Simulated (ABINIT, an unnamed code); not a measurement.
# AlN (P6_3mc): elastic constants by linear response, part 2 of 3

Wanted: the second derivatives of the energy of AlN (P6_3mc) by strain, field and displacement.

ABINIT 10.8.3; DFT LDA, scalar-relativistic, plane waves, PseudoDojo norm-conserving pseudopotentials.

So far. Step 3 (Relaxation): The volume changes by +0.0 % in this run and stands +0.0 % from the first cell.

The database entry behind the starting cell differs from later determinations by our own check (inner coordinate u about 0.002 short), so it need not match the best structure at ambient conditions.

### Step 6. Zone-centre response

The derivative of the wavefunctions by k comes first, since the response to a field is built on it; then the field and the displacements that symmetry doesn't supply are solved at q = 0. Strain perturbations add the elastic and piezoelectric tensors.

It reads the wavefunctions written in step 4.

dfpt_gamma.abi reads:

```
ndtset 2

# common to the responses
getwfk_filepath "gso_WFK"
kptopt 2
nqpt 1
qpt 0.0 0.0 0.0
asr 0
chneut 0

# d/dk
rfelfd1 2
rfdir1 1 1 1
iscf1 -3
tolwfr1 1.0d-20

# displacements, field, strain
rfphon2 1
rfatpol2 1 4
rfdir2 1 1 1
rfelfd2 3
getddk2 1
rfstrs2 3
tolvrs2 1.0d-10
prtwf2 0

# basis, mesh and filling
ecut 51.0
ecutsm 3.0
ngkpt 9 9 4
nshiftk 1
shiftk 0.0 0.0 0.5
istwfk *1
occopt 1
nband 8
nstep 100
diemac 9.0
prtebands 0
prtgsr 0
useylm 1

# cell and atoms
acell 3*1.0 Angstrom
rprim 
    3.110720837 0.0 0.0
    -1.555360418 2.693963269 0.0
    0.0 0.0 4.988301639
ntypat 2
znucl 13 7
natom 4
typat 1 1 2 2
xred 
    1/3 2/3 -0.0007202130
    2/3 1/3 0.4992797870
    1/3 2/3 0.3807202130
    2/3 1/3 0.8807202130
pp_dirpath "./pseudo"
pseudos "Al.upf, N.upf"
```

Started as:

```sh
> OMP_NUM_THREADS=1 mpirun -n 8 abinit dfpt_gamma.abi > dfpt_gamma.log
```

Numbers of over 12 decimals in the logs are rounded to 6 here.

dfpt_gamma.abo, the main output file:

```text
[banners, grids, parts of the stress and lines that vanish by symmetry left out]
- input  file    -> dfpt_gamma.abi
- output file    -> dfpt_gamma.abo
- root for input  files -> dfpt_gammai
[...]
DATASET    1 : space group P6_3 m c (#186); Bravais hP (primitive hexag.)
[...]
nfft =      102400          nkpt =         162
[...]
DATASET    2 : space group P6_3 m c (#186); Bravais hP (primitive hexag.)
[...]
nfft =      102400          nkpt =         162
[...]
== DATASET  1 ==================================================================
[...]
cutoff_energies: {ecut:  51.0, pawecutdg:  -1.0, }
[...]
-  7.00000   5.00000  180309                  znucl, zion, pspdat
[...]
Perturbation : derivative vs k along direction   1
[...]
-ETOT  1  -24.517859682550     -2.452E+01 1.299E+01 0.000E+00
 ETOT  2  -24.636959912289     -1.191E-01 2.123E-01 0.000E+00
 ETOT  3  -24.638717591449     -1.758E-03 5.653E-04 0.000E+00
 ETOT  4  -24.638755714642     -3.812E-05 3.379E-05 0.000E+00
 ETOT  5  -24.638756740000     -1.025E-06 8.959E-07 0.000E+00
[...]
At SCF step   16   max residual=  9.93E-21 < tolwfr=  1.00E-20 =>converged.
[...]
Perturbation : derivative vs k along direction   2
[...]
-ETOT  1  -24.516949425573     -2.452E+01 1.299E+01 0.000E+00
[...]
At SCF step   16   max residual=  9.93E-21 < tolwfr=  1.00E-20 =>converged.
[...]
Perturbation : derivative vs k along direction   3
[...]
-ETOT  1  -7.146706     -7.147E+00 1.769E-01 0.000E+00
[...]
At SCF step   15   max residual=  9.94E-21 < tolwfr=  1.00E-20 =>converged.
[...]
1        1       1.6024965115    0.0000000000
     1        2      -0.5551210753   -0.0000000000
     1        3       0.0000000000    0.0000000000
     2        1      -0.5551210753   -0.0000000000
     2        2       0.9614979071    0.0000000000
     2        3       0.0000000000    0.0000000000
     3        1       0.0000000000    0.0000000000
     3        2       0.0000000000    0.0000000000
     3        3       0.9807890296   -0.0000000000
[...]
== DATASET  2 ==================================================================
[...]
cutoff_energies: {ecut:  51.0, pawecutdg:  -1.0, }
[...]
Perturbation : displacement of atom   1   along direction   1
[...]
-ETOT  1   5.535377     -1.927E+01 1.231E-01 5.907E+02
[...]
At SCF step   10       vres2   =  5.67E-11 < tolvrs=  1.00E-10 =>converged.
[...]
Perturbation : displacement of atom   1   along direction   3
[...]
-ETOT  1   20.225912425300     -6.959E+01 6.703E-01 1.023E+04
[...]
At SCF step   13       vres2   =  3.87E-12 < tolvrs=  1.00E-10 =>converged.
[...]
Perturbation : displacement of atom   3   along direction   1
[...]
-ETOT  1   8.521579     -1.252E+03 1.491E+00 7.995E+03
[...]
At SCF step   11       vres2   =  9.42E-11 < tolvrs=  1.00E-10 =>converged.
[...]
Perturbation : displacement of atom   3   along direction   3
[...]
-ETOT  1   31.133563614094     -3.291E+03 3.061E+00 1.290E+05
[...]
At SCF step   12       vres2   =  2.95E-11 < tolvrs=  1.00E-10 =>converged.
[...]
Perturbation : homogeneous electric field along direction   1
[...]
-ETOT  1  -113.34853624064     -1.133E+02 1.181E+01 1.357E+04
[...]
Perturbation : homogeneous electric field along direction   3
[...]
-ETOT  1  -35.239649034159     -3.524E+01 2.899E+00 3.414E+03
[...]
-ETOT  1   10.977987396408     -1.986E+01 1.338E+02 2.152E+04
[...]
-ETOT  1   10.982391592515     -1.986E+01 9.661E+01 2.153E+04
[...]
-ETOT  1   10.812752015167     -2.175E+01 9.360E+00 2.100E+04
[...]
-ETOT  1   1.629010     -1.384E+01 2.503E+00 1.923E+03
[...]
-ETOT  1   1.628875     -1.384E+01 4.071E+00 1.923E+03
[...]
At SCF step    9       vres2   =  1.20E-11 < tolvrs=  1.00E-10 =>converged.
[...]
-ETOT  1   2.345478     -1.489E+01 1.910E+01 4.078E+03
[...]
ETOT  8   1.674489     -5.632E-10 1.037E-11 1.945E-09
 ETOT  9   1.674489     -1.970E-12 6.583E-13 6.424E-11
 At SCF step    9       vres2   =  6.42E-11 < tolvrs=  1.00E-10 =>converged.
[...]
Dielectric tensor, in cartesian coordinates,
[...]
1    6   1    6         4.4028263654        -0.0000000000
   1    6   2    6         0.0000000006        -0.0000000000
   1    6   3    6        -0.0000000000        -0.0000000000
   2    6   1    6         0.0000000006        -0.0000000000
   2    6   2    6         4.4028263656        -0.0000000000
   2    6   3    6        -0.0000000000        -0.0000000000
   3    6   1    6        -0.0000000000        -0.0000000000
   3    6   2    6        -0.0000000000        -0.0000000000
   3    6   3    6         4.6154526951        -0.0000000000
  Effective charges, in cartesian coordinates,
[...]
1    1   1    6         2.5129859804         0.0000000000
   2    1   1    6         0.0000000000         0.0000000000
   3    1   1    6         0.0000000000         0.0000000000
   1    2   1    6         2.5129859804         0.0000000000
   2    2   1    6        -0.0000000000         0.0000000000
[...]
Effective charges, in cartesian coordinates,
[...]
Rigid-atom elastic tensor , in cartesian coordinates,
[...]
2    4   2    7        -0.1879083521         0.0000000000
   2    4   3    7         0.0000000000         0.0000000000
   2    4   1    8         0.0934512889         0.0000000000
   2    4   2    8         0.0000000093         0.0000000000
   2    4   3    8        -0.0000000064         0.0000000000
   3    4   1    7         0.0971278464         0.0000000000
[...]
Rigid-atom proper piezoelectric tensor, in cartesian coordinates,
[...]
3    6   2    8        -0.0000000000         0.0000000000
   3    6   3    8        -0.0000000001         0.0000000000
  Phonon wavevector (reduced coordinates) :  0.00000  0.00000  0.00000
 Phonon energies in Hartree :
[...]
Phonon frequencies in cm-1    :
-  2.457990E-01  2.458001E-01  3.443544E-01  2.415323E+02  2.415323E+02
-  5.390223E+02  6.002365E+02  6.408420E+02  6.408420E+02  6.546118E+02
-  6.546118E+02  7.128182E+02
  Phonon at Gamma, with non-analyticity in the
[...]
Phonon energies in Hartree :
[...]
Phonon frequencies in cm-1    :
-  2.457990E-01  2.507800E-01  3.443544E-01  2.415323E+02  2.415323E+02
-  5.390223E+02  6.002365E+02  6.408420E+02  6.408420E+02  6.546118E+02
-  7.128182E+02  8.915481E+02
  Phonon at Gamma, with non-analyticity in the
[...]
Phonon energies in Hartree :
[...]
Phonon frequencies in cm-1    :
-  2.458001E-01  2.507790E-01  3.443544E-01  2.415323E+02  2.415323E+02
-  5.390223E+02  6.002365E+02  6.408420E+02  6.408420E+02  6.546118E+02
-  7.128182E+02  8.915481E+02
  Phonon at Gamma, with non-analyticity in the
[...]
Phonon energies in Hartree :
[...]
Phonon frequencies in cm-1    :
-  2.457990E-01  2.458001E-01  3.464125E-01  2.415323E+02  2.415323E+02
-  5.390223E+02  6.408420E+02  6.408420E+02  6.546118E+02  6.546118E+02
-  7.128182E+02  8.690488E+02
[...]
fcart2     0.0000000000E+00  0.0000000000E+00  0.0000000000E+00
           strten2     0.0000000000E+00  0.0000000000E+00  0.0000000000E+00
================================================================================
```

Read from the output:

```
miss of the charge sum rule                                       : 0.001188 e
largest acoustic frequency at the zone centre before the sum rule : 0.34 cm⁻¹
highest optical zone-centre mode (no LO-TO term)                  : 712.8 cm⁻¹
lowest optical zone-centre mode                                   : 241.5 cm⁻¹
mean high-frequency dielectric constant                           : 4.474
largest Born charge in size (third of the trace)                  : 2.566 e
```

Born charge (rows field, columns displacement), before the sum rule (e), principal values of the symmetric part by kind of site:

```
atom  atoms with these values    low  middle   high   mean
 Al1                        2   2.51    2.51   2.67   2.57
  N3                        2  -2.67   -2.51  -2.51  -2.57
```

In full for Al1:

```
2.51 0.00 0.00
0.00 2.51 0.00
0.00 0.00 2.67
```

High-frequency dielectric tensor:

```
4.40 0.00 0.00
0.00 4.40 0.00
0.00 0.00 4.62
```

The acoustic modes at Γ come out as far as 0.3 cm⁻¹ from zero, where they should vanish, a small numerical error; the Born charges miss their sum rule by 0.0012 e, which is good.

### Step 7. Zone-centre analysis

anaddb reads the merged derivatives, imposes the acoustic sum rule and charge neutrality, and adds the LO-TO term along chosen directions. Relaxed-ion constants follow from the clamped ones, the internal strain and the force constants.

anaddb.abi reads:

```
ddb_filepath "gamma_DDB"
output_file "anaddb.abo"
outdata_prefix "anaddb"
asr 1
chneut 1
enunit 2
eivec 1
nph1l 1
qph1l 0.0 0.0 0.0 1.0
dieflag 3
nph2l 3
qph2l 
    1.0 0.0 0.0 0.0
    0.0 0.0 1.0 0.0
    1.0 1.0 1.0 0.0
elaflag 3
instrflag 1
piezoflag 3
```

mrgddb.in reads:

```
gamma_DDB
merged
2
dfpt_gammao_DS2_DDB
gso_DDB
```

Started as:

```sh
> mrgddb < mrgddb.in > mrgddb.log
> OMP_NUM_THREADS=1 anaddb anaddb.abi > anaddb.log
```

anaddb.abo, the main output file:

```text
[banners, grids, parts of the stress and lines that vanish by symmetry left out]
-outvars_anaddb: echo values of input variables ----------------------

 Flags :
[...]
Dielectric Tensor and Effective Charges
[...]
Effective charge tensors after
[...]
Phonon wavevector (reduced coordinates) :  0.00000  0.00000  0.00000
 Phonon energies in Hartree :
[...]
Phonon energies in meV     :
-  0.000000E+00  0.000000E+00  0.000000E+00  2.994617E+01  2.994617E+01
-  6.683024E+01  7.441982E+01  7.945427E+01  7.945427E+01  8.116151E+01
-  8.116151E+01  8.837817E+01
 Phonon frequencies in cm-1    :
-  0.000000E+00  0.000000E+00  0.000000E+00  2.415322E+02  2.415322E+02
-  5.390223E+02  6.002363E+02  6.408419E+02  6.408419E+02  6.546118E+02
-  6.546118E+02  7.128180E+02
 Phonon frequencies in Thz     :
-  0.000000E+00  0.000000E+00  0.000000E+00  7.240952E+00  7.240952E+00
-  1.615948E+01  1.799463E+01  1.921196E+01  1.921196E+01  1.962477E+01
-  1.962477E+01  2.136975E+01
 Phonon energies in Kelvin  :
-  0.000000E+00  0.000000E+00  0.000000E+00  3.475109E+02  3.475109E+02
-  7.755328E+02  8.636062E+02  9.220286E+02  9.220286E+02  9.418403E+02
-  9.418403E+02  1.025586E+03
[...]
-  1  0.00000000E+00  0.00000000E+00  2.58687299E-03
-     0.00000000E+00  0.00000000E+00  0.00000000E+00
-  2  0.00000000E+00  0.00000000E+00  2.58687299E-03
-     0.00000000E+00  0.00000000E+00  0.00000000E+00
-  3  0.00000000E+00  0.00000000E+00  2.58687303E-03
-     0.00000000E+00  0.00000000E+00  0.00000000E+00
-  4  0.00000000E+00  0.00000000E+00  2.58687303E-03
-     0.00000000E+00  0.00000000E+00  0.00000000E+00
[...]
-  1  2.02416316E-07 -2.58687295E-03  0.00000000E+00
-     0.00000000E+00  0.00000000E+00  0.00000000E+00
-  2  2.02416316E-07 -2.58687295E-03  0.00000000E+00
-     0.00000000E+00  0.00000000E+00  0.00000000E+00
-  3  2.02416328E-07 -2.58687310E-03  0.00000000E+00
-     0.00000000E+00  0.00000000E+00  0.00000000E+00
-  4  2.02416328E-07 -2.58687310E-03  0.00000000E+00
-     0.00000000E+00  0.00000000E+00  0.00000000E+00
[...]
-  1  2.58687295E-03  2.02417767E-07  0.00000000E+00
-     0.00000000E+00  0.00000000E+00  0.00000000E+00
-  2  2.58687295E-03  2.02417767E-07  0.00000000E+00
-     0.00000000E+00  0.00000000E+00  0.00000000E+00
-  3  2.58687310E-03  2.02417779E-07  0.00000000E+00
-     0.00000000E+00  0.00000000E+00  0.00000000E+00
-  4  2.58687310E-03  2.02417779E-07  0.00000000E+00
-     0.00000000E+00  0.00000000E+00  0.00000000E+00
[...]
-  1  1.72802778E-03  2.06668187E-03  0.00000000E+00
-     0.00000000E+00  0.00000000E+00  0.00000000E+00
-  2 -1.72802778E-03 -2.06668187E-03  0.00000000E+00
-     0.00000000E+00  0.00000000E+00  0.00000000E+00
[...]
-     1         -0.000000     0.000000    -0.000000     0.000000
-     2         -0.000000     0.000000     0.000000     0.000000
-     3         -0.000000    -0.000000     0.000000     0.000000
-     4         -0.000000    -0.000000    -0.000000     0.000000
-     5          0.000000     0.000000     0.000000     0.000000
[...]
-     8         -0.000000    -0.000000     0.000000     0.000000
[...]
-   1     Real    0.0000E+00  0.0000E+00  0.0000E+00  0.0000E+00  0.0000E+00  0.0000E+00  0.0000E+00
[...]
-   2     Real    0.0000E+00  0.0000E+00  0.0000E+00  0.0000E+00  0.0000E+00  0.0000E+00  0.0000E+00
[...]
-   3     Real    0.0000E+00  0.0000E+00  0.0000E+00  0.0000E+00  0.0000E+00  0.0000E+00  0.0000E+00
[...]
-   4     Real    0.0000E+00  0.0000E+00  0.0000E+00  0.0000E+00  0.0000E+00  0.0000E+00  0.0000E+00
[...]
-   5     Real    0.0000E+00  0.0000E+00  0.0000E+00  0.0000E+00  0.0000E+00  0.0000E+00  0.0000E+00
[...]
-   8     Real    0.0000E+00  0.0000E+00  0.0000E+00  0.0000E+00  0.0000E+00  0.0000E+00  0.0000E+00
[...]
-   9     Real    0.0000E+00  0.0000E+00  0.0000E+00  0.0000E+00  0.0000E+00  0.0000E+00  0.0000E+00
[...]
-  10     Real    3.1687E-04  4.3477E-04  0.0000E+00  3.7117E-04  0.0000E+00  0.0000E+00  7.5164E-04
[...]
-  11     Real    4.3477E-04  3.1687E-04  0.0000E+00 -3.7117E-04  0.0000E+00  0.0000E+00  7.5164E-04
[...]
Phonon at Gamma, with non-analyticity in the
[...]
Phonon energies in Hartree :
[...]
Phonon energies in meV     :
[...]
-  8.837817E+01  1.105360E+02
 Phonon frequencies in cm-1    :
[...]
-  7.128180E+02  8.915327E+02
 Phonon frequencies in Thz     :
[...]
-  2.136975E+01  2.672748E+01
 Phonon energies in Kelvin  :
[...]
-  1.025586E+03  1.282717E+03
[...]
Phonon at Gamma, with non-analyticity in the
[...]
Phonon energies in Hartree :
[...]
Phonon energies in meV     :
[...]
-  8.837817E+01  1.077467E+02
 Phonon frequencies in cm-1    :
[...]
-  7.128180E+02  8.690354E+02
 Phonon frequencies in Thz     :
[...]
-  2.136975E+01  2.605303E+01
 Phonon energies in Kelvin  :
[...]
-  1.025586E+03  1.250348E+03
[...]
-  4  0.00000000E+00 -2.58687310E-03  0.00000000E+00
-     0.00000000E+00  0.00000000E+00  0.00000000E+00
[...]
-  1  2.58687295E-03  0.00000000E+00  0.00000000E+00
-     0.00000000E+00  0.00000000E+00  0.00000000E+00
-  2  2.58687295E-03  0.00000000E+00  0.00000000E+00
-     0.00000000E+00  0.00000000E+00  0.00000000E+00
-  3  2.58687310E-03  0.00000000E+00  0.00000000E+00
-     0.00000000E+00  0.00000000E+00  0.00000000E+00
-  4  2.58687310E-03  0.00000000E+00  0.00000000E+00
-     0.00000000E+00  0.00000000E+00  0.00000000E+00
[...]
-  1  1.72803130E-03  2.06667892E-03  0.00000000E+00
-     0.00000000E+00  0.00000000E+00  0.00000000E+00
[...]
Phonon at Gamma, with non-analyticity in the
[...]
Phonon energies in Hartree :
[...]
Phonon energies in meV     :
-  0.000000E+00  0.000000E+00  0.000000E+00  2.994617E+01  2.994617E+01
-  6.683024E+01  7.665195E+01  7.945427E+01  7.945427E+01  8.116151E+01
-  8.837817E+01  1.096919E+02
 Phonon frequencies in cm-1    :
-  0.000000E+00  0.000000E+00  0.000000E+00  2.415322E+02  2.415322E+02
-  5.390223E+02  6.182397E+02  6.408419E+02  6.408419E+02  6.546118E+02
-  7.128180E+02  8.847247E+02
 Phonon frequencies in Thz     :
-  0.000000E+00  0.000000E+00  0.000000E+00  7.240952E+00  7.240952E+00
-  1.615948E+01  1.853436E+01  1.921196E+01  1.921196E+01  1.962477E+01
-  2.136975E+01  2.652338E+01
 Phonon energies in Kelvin  :
-  0.000000E+00  0.000000E+00  0.000000E+00  3.475109E+02  3.475109E+02
-  7.755328E+02  8.895090E+02  9.220286E+02  9.220286E+02  9.418403E+02
-  1.025586E+03  1.272921E+03
[...]
-  3  2.84383011E-03 -2.42743958E-03  0.00000000E+00
-     0.00000000E+00  0.00000000E+00  0.00000000E+00
-  4 -2.84383011E-03  2.42743958E-03  0.00000000E+00
-     0.00000000E+00  0.00000000E+00  0.00000000E+00
[...]
Direction                     Dielectric constant
[...]
Elastic Tensor (clamped ion) (unit:10^2GP):
[...]
Elastic Tensor (relaxed ion) (unit:10^2GP):
[...]
Calculation of the tensor related to piezoelectric effetc
[...]
Proper piezoelectric constants (clamped ion) (unit:c/m^2)
[...]
Proper piezoelectric constants (relaxed ion) (unit:c/m^2)
[...]
-0.31100109     -0.00000000     -0.00000007
      0.00000000     -0.00000000      0.00000002
-
```

This step gave:

```yaml
mean_static_dielectric_constant: 8.669
highest_mode_moved_by_the_lo_to_term: 891.5 cm⁻¹
```

No LO-TO term; unit eigenvectors of the mass-weighted matrix, from anaddb's displacements. The modes at Γ (shares of kinetic energy by element, %):

```
mode  frequency (cm⁻¹)  Al %  N %
   1               0.0    66   34
   2               0.0    66   34
   3               0.0    66   34
   4             241.5    71   29
   5             241.5    71   29
   6             539.0   100    0
   7             600.2    34   66
   8             640.8    29   71
   9             640.8    29   71
  10             654.6    34   66
  11             654.6    34   66
  12             712.8     0  100
```

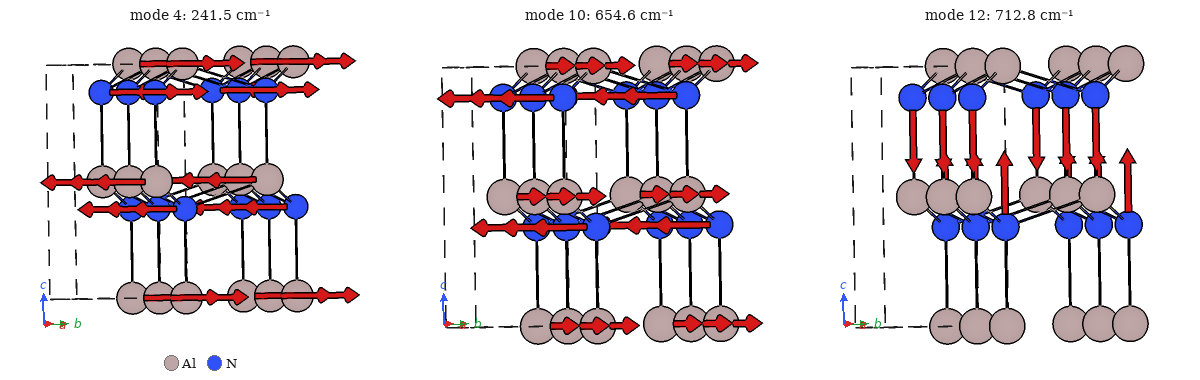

Displacement patterns of modes 4, 10 and 12 at Γ; arrows are exaggerated. 3×2×1 cells are drawn. Some periodic images of atoms are drawn too.

Static dielectric tensor (ions relaxed, fixed cell):

```
8.17 0.00 0.00
0.00 8.17 0.00
0.00 0.00 9.67
```

C, clamped ions (GPa):

```
436.3  87.0  53.0   0.0   0.0   0.0
 87.0 436.3  53.0   0.0   0.0   0.0
 53.0  53.0 431.7   0.0   0.0   0.0
  0.0   0.0   0.0 128.2   0.0   0.0
  0.0   0.0   0.0   0.0 128.2   0.0
  0.0   0.0   0.0   0.0   0.0 174.6
```

C, relaxed ions (GPa):

```
374.4 117.6  87.6   0.0   0.0   0.0
117.6 374.4  87.6   0.0   0.0   0.0
 87.6  87.6 355.3   0.0   0.0   0.0
  0.0   0.0   0.0 116.0   0.0   0.0
  0.0   0.0   0.0   0.0 116.0   0.0
  0.0   0.0   0.0   0.0   0.0 128.4
```

Piezoelectric e, clamped ions (C/m²). Tensor:

```
field along      xx      yy       zz      yz      xz  xy
          x       0       0        0       0  0.3262   0
          y       0       0        0  0.3262       0   0
          z  0.2519  0.2519  -0.3886       0       0   0
```

Piezoelectric e, relaxed ions (C/m²). Tensor:

```
field along       xx       yy     zz      yz      xz  xy
          x        0        0      0       0  -0.311   0
          y        0        0      0  -0.311       0   0
          z  -0.5855  -0.5855  1.462       0       0   0
```

Under pressure the printed tensor differs from the slope of stress against strain: the pressure of -5.8 GPa has been added to the upper 3×3 block of the two tables of C.

The rule moves no optical mode by more than 0.1 cm⁻¹.

(Continued in part 3 of 3.)

[Host names and launcher messages were left out of these logs when they were recorded.]

[Logs are printed without paths, hosts, clocks, repeated set-up lines and the standing remarks that a program may print on its own settings, such as how far it seeks lower states.]

[Hosts, paths, dates, database ids (printed as entryN), source tags and the programs' standing remarks are cut or masked in the printed files.]
